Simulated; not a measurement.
## Single-point calculation of WS2

WS2 (3 atoms in the cell), computed with DFT PBEsol, scalar-relativistic, plane waves, PAW, no spin polarisation.

The structure derives from an entry of the Crystallography Open Database. Figures and captions count atoms from 1; the log counts them from 0 in places.

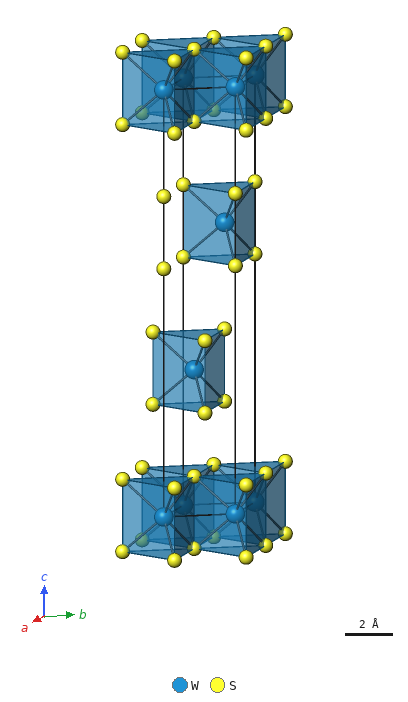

*The input geometry (polyhedral view of the cell 3 times as large as that of the calculation, set on its symmetry axes, seen slightly off an axis; polyhedra are completed across the faces of the cell).*

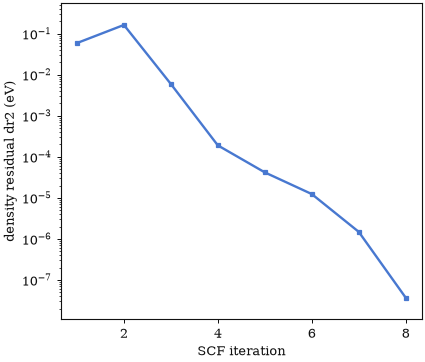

*Convergence of the self-consistent field: density residual dr2 against the SCF iteration.*

The residual comes down, with one marked jump up, by a factor of about 3, at step 2.

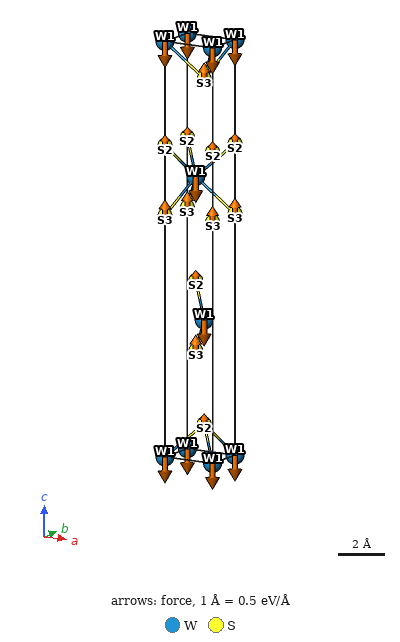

*Forces on the atoms as orange arrows (ball-and-stick view of the cell 3 times as large as that of the calculation, set on its symmetry axes, seen slightly off an axis; atoms are numbered from 1 in the order of the input).*

The largest act on W1 (0.60 eV/Å); S3 (0.36 eV/Å); S2 (0.24 eV/Å). The geometry is not a stationary point of this energy.

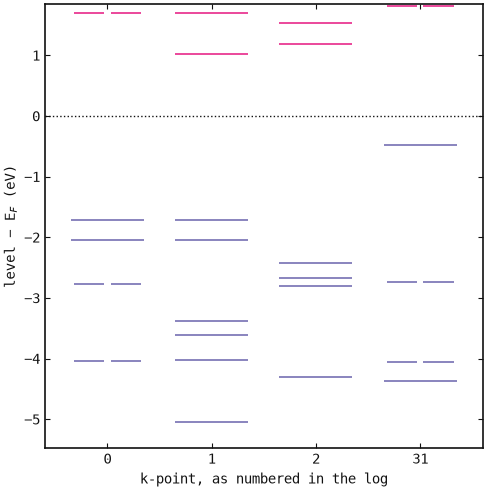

*Kohn–Sham levels near the Fermi level (dotted) at the few k-points that the log prints; levels within 0.02 eV of each other stand side by side.*

Among these points the highest filled and lowest empty levels are 1.49 eV apart; the gap on the full mesh, 0.97 eV, has an edge at a point that isn't printed.

The input that produced these results follows, with the program's output.

The input:
```yaml
crystal:
  lattice:
    - [1.579, 0.9116360751, 6.1633333333]
    - [-1.579, 0.9116360751, 6.1633333333]
    - [0.0, -1.8232721501, 6.1633333333]
  atoms:
    - { symbol: W, position: [0.0, 0.0, 0.0] }
    - { symbol: S, position: [0.2497, 0.2497, 0.2497] }
    - { symbol: S, position: [0.419, 0.419, 0.419] }
basis:
  ecutwfc: 420
kpoints:
  mp_grid: { grid: [6, 6, 6] }
hamiltonian:
  xc: pbesol
scf:
  occupations: { method: gaussian, width: 0.1 }
output:
  forces: true
  stress: true
  eigenvalues: true
```

Launch command:
```bash
dft run input.yaml --threads 2 --pin off --max-ram 5120MiB --backend cpu --events-out ev --progress --plain --runs-dir out
```

What the program printed:
```
basis.fft_grid_basis auto: the FFT boxes are laid along the combinations [[1, 0, -1], [0, 1, -1], [0, 0, 1]] of the cell's own vectors, 3.158, 3.158 and 6.427 Å long. The dense box has 24×24×45 points. Along the cell's own vectors, as sized, it would have 45×45×45, 3.52 times as many. Of the 6 symmetry operations that the crystal satisfies within crystal.symmetry.tolerance (time reversal apart; of a slab, those that keep its plane) the dense box along the cell's own vectors carries 6, and the one as laid loses 4 of those. basis.fft_grid_basis: typed keeps the cell's own vectors: state it where this run's energies or levels are differenced outside the engine with another run's, or held beside a run that keeps those vectors.
Engine: dft, x86_64-unknown-linux-gnu
Pseudopotentials: kind: paw
Pseudopotential: W, paw, valence charge 14, recommended cutoff 420 eV (normal), W.paw
Pseudopotential: S, paw, valence charge 6, recommended cutoff 420 eV (normal), S.paw
Functional definition: PBEsol
  exchange = pbesol_x
  correlation = pbesol_c
Crystal: 3 atoms, lattice volume = 53.232 Å³
Basis set: ecut = 420 eV, 1011 PW (Γ), FFT grids on a1−a3, a2−a3, a3, exchange–correlation on 48×48×90 points (8 copies of the dense FFT grid, shifted against one another)
Bands: 17, of which v1, the nominal top of the filled ones, is band 13 counted from 1 (12 counted from 0)
Symmetry: 6 space group operations
Space group: R3m (ITA 160), of the structure as read, at distance tolerance 3.8e-5 Å
k-points: 32 of 216 (time reversal used)
Non-local potential: W, projectors of the file, l = 0: 3, l = 1: 2, l = 2: 2, l = 3: 1
Non-local potential: S, projectors of the file, l = 0: 2, l = 1: 2, l = 2: 2
PAW form: soft (Blöchl's): semilocal exchange-correlation on the pseudo side does not see the compensation charge
PAW frozen core: W, regenerated for the run's functional, and the local potential with it (the file was generated under x = pbe(κ = 0.804, μ = 0.2195149727645171), c = pbe(β = 0.06672455060314922))
PAW frozen core: S, regenerated for the run's functional, and the local potential with it (the file was generated under x = pbe(κ = 0.804, μ = 0.2195149727645171), c = pbe(β = 0.06672455060314922))
PAW one-centre angular grid: W, 590 points (default); XC on 64 Gauss nodes
PAW one-centre angular grid: S, 110 points (default); XC on 64 Gauss nodes
Initial density: superposition of atomic densities (neutral atoms: chi_scale 0, normalization atom), corrected by the library's trained network
Initial wavefunctions: pseudopotential atomic-orbital guess
Functional: x = pbesol(κ = 0.804, μ = 0.12345679012345678), c = pbesol(β = 0.046)
SCF iter   1: F=—  HF=-12029.070250 eV  |F-HF|=—  |Δ(HF+E_count)|=         —  Δρ=8.36e-3  dr2=5.90e-2  ethr=1.77e-3  ⟨swp⟩=5.7  Hψ=3039  notcnv=0
preconditioner: auto → none  [insulator: Δε(μ)=0.975 eV  Ē_g=8.789 eV  σ=0.100 eV  W_gap=1.00  n_scr=16 (ndim 8)  ℏωp=21.6 eV  f_vac=0.015  D(μ)=0.00/eV (n_scr^D=0)  ε∞_Penn≈7.0]
SCF iter   2: F=—  HF=-12029.089132 eV  |F-HF|=—  |Δ(HF+E_count)|=   1.89e-2  Δρ=9.39e-3  dr2=1.63e-1  ethr=2.27e-4  ⟨swp⟩=2.6  Hψ=1166  notcnv=0  recentre
SCF iter   3: F=—  HF=-12029.063129 eV  |F-HF|=—  |Δ(HF+E_count)|=   2.60e-2  Δρ=3.62e-3  dr2=5.94e-3  ethr=2.27e-4  ⟨swp⟩=2.0  Hψ=893  notcnv=0
SCF iter   4: F=—  HF=-12029.064118 eV  |F-HF|=—  |Δ(HF+E_count)|=   9.89e-4  Δρ=1.03e-3  dr2=1.90e-4  ethr=2.28e-5  ⟨swp⟩=2.0  Hψ=812  notcnv=0
SCF iter   5: F=—  HF=-12029.064364 eV  |F-HF|=—  |Δ(HF+E_count)|=   2.46e-4  Δρ=2.57e-4  dr2=4.18e-5  ethr=7.30e-7  ⟨swp⟩=2.0  Hψ=786  notcnv=0
SCF iter   6: F=—  HF=-12029.064360 eV  |F-HF|=—  |Δ(HF+E_count)|=   4.01e-6  Δρ=1.21e-4  dr2=1.24e-5  ethr=1.61e-7  ⟨swp⟩=2.0  Hψ=788  notcnv=0
SCF iter   7: F=—  HF=-12029.064360 eV  |F-HF|=—  |Δ(HF+E_count)|=   2.73e-7  Δρ=4.59e-5  dr2=1.49e-6  ethr=4.76e-8  ⟨swp⟩=2.0  Hψ=700  notcnv=0
SCF iter   8: F=-12029.064361 eV  HF=-12029.064361 eV  |F-HF|=1.20e-9  |Δ(HF+E_count)|=   2.73e-7  Δρ=8.77e-6  dr2=3.71e-8  ethr=3.85e-10  ⟨swp⟩=4.0  Hψ=2438  notcnv=0
SCF 1 converged in 8 iterations: F = -12029.064361 eV  dr2 = 3.71e-8
  greatest PAW one-centre occupation: 1.000 electrons in one spin orbital (limit 2), on the W atom at site 0 (counted from 0), in its partial waves of l = 0
SCF converged after 8 iterations
Free energy (F): -12029.064361 eV
Harris-Foulkes:  -12029.064361 eV  (|F-HF|=1.20e-9)
Internal energy: -12029.064361 eV  (E = F + TS)
E sigma→0 (E₀):  -12029.064361 eV
Fermi energy:    12.134021 eV
--- Per-component energies (eV) ---
  E_band       = -189.009155
  E_kinetic    = 666.626978
  E_local      = -1759.427900  (includes V_loc(G=0)·N_el)
  E_nonlocal   = 60.350052
  E_hartree    = 697.908379
  E_xc         = -458.678460
  E_vxc        = -414.970368  (∫ρ·V_xc dr)
  E_paw        = -9604.509577  (= ΣΔE_a)
  E_vpaw       = -137.403998  (= ΣTr[D̂ρ^β])
  E_aug_tail   = -0.000066  (compensation charges beyond the density's cutoff)
  E_ewald      = -1631.679458
  E_core_change = 0.345691  (= ΣΔE_core)
  E_smearing   = -0.000000  (= −TS)
  E_closure    = -0.000000  (closes the sum)
  Σ components = -12029.064361   (vs F -12029.064361, Δ=0.00e0)
--- Forces (eV/Å), atoms counted from 1 ---
  atom   1  W      0.00000000     0.00000000     0.59770229
  atom   2  S      0.00000000    -0.00000000    -0.23554847
  atom   3  S     -0.00000000    -0.00000000    -0.36228771
  max |Σ_I F_I| component: 1.34e-4 eV/Å
--- Stress (GPa, compression-positive) ---
       -0.980251       0.000000      -0.000000
        0.000000      -0.980251       0.000000
        0.000000       0.000000       0.086985
  P = ⅓ Tr σ = -0.6245 GPa (-6.245 kbar)
--- Band table (eV; the first three rows and the last of 32) ---
  k-point 0: bands = ["-62.8861", "-27.1951", "-27.0053", "-27.0053", "-4.0180", "-2.0014", "3.9545", "8.0990", "8.0990", "9.3570", "9.3570", "10.0910", "10.4190", "13.8318", "13.8318", "14.1961", "14.1961"]
  k-point 1: bands = ["-62.8813", "-27.1781", "-27.0988", "-27.0270", "-3.5530", "-1.8685", "4.5049", "7.0919", "8.1022", "8.5183", "8.7576", "10.0898", "10.4224", "13.1503", "13.8303", "14.0155", "14.5729"]
  k-point 2: bands = ["-62.8718", "-27.2815", "-27.1438", "-27.0701", "-2.4472", "-1.5584", "4.9200", "6.1256", "6.5973", "7.8282", "9.3253", "9.4554", "9.7152", "13.3183", "13.6693", "14.9409", "15.3379"]
  k-point 31: bands = ["-62.8861", "-27.1952", "-27.0053", "-27.0053", "-3.7919", "-2.4377", "5.0058", "7.7717", "8.0835", "8.0835", "9.3895", "9.3895", "11.6563", "13.9476", "13.9476", "14.0346", "14.0346"]
```

Results in brief:

```json
{"quantity": "outcome", "value": "converged"}
{"quantity": "space group (tolerance 0.01 Å)", "value": "R3m (160)"}
{"quantity": "electrons treated", "value": "26"}
{"quantity": "free energy", "value": "−12029.0644 eV"}
{"quantity": "Fermi energy", "value": "12.134 eV"}
{"quantity": "gap on the k-point mesh", "value": "0.97 eV"}
{"quantity": "pressure", "value": "−0.62 GPa"}
{"quantity": "largest force (length of the vector)", "value": "0.598 eV/Å"}
{"quantity": "hardware", "value": "2 threads of Intel Xeon @ 2.50GHz (Skylake/Cascade Lake), 189 GiB of memory available, shared host"}
{"quantity": "wall time", "value": "8.3 s (CPU time 6.2 s)"}
{"quantity": "peak memory", "value": "0.35 GiB"}
```

Spin–orbit coupling is left out, which matters for W.
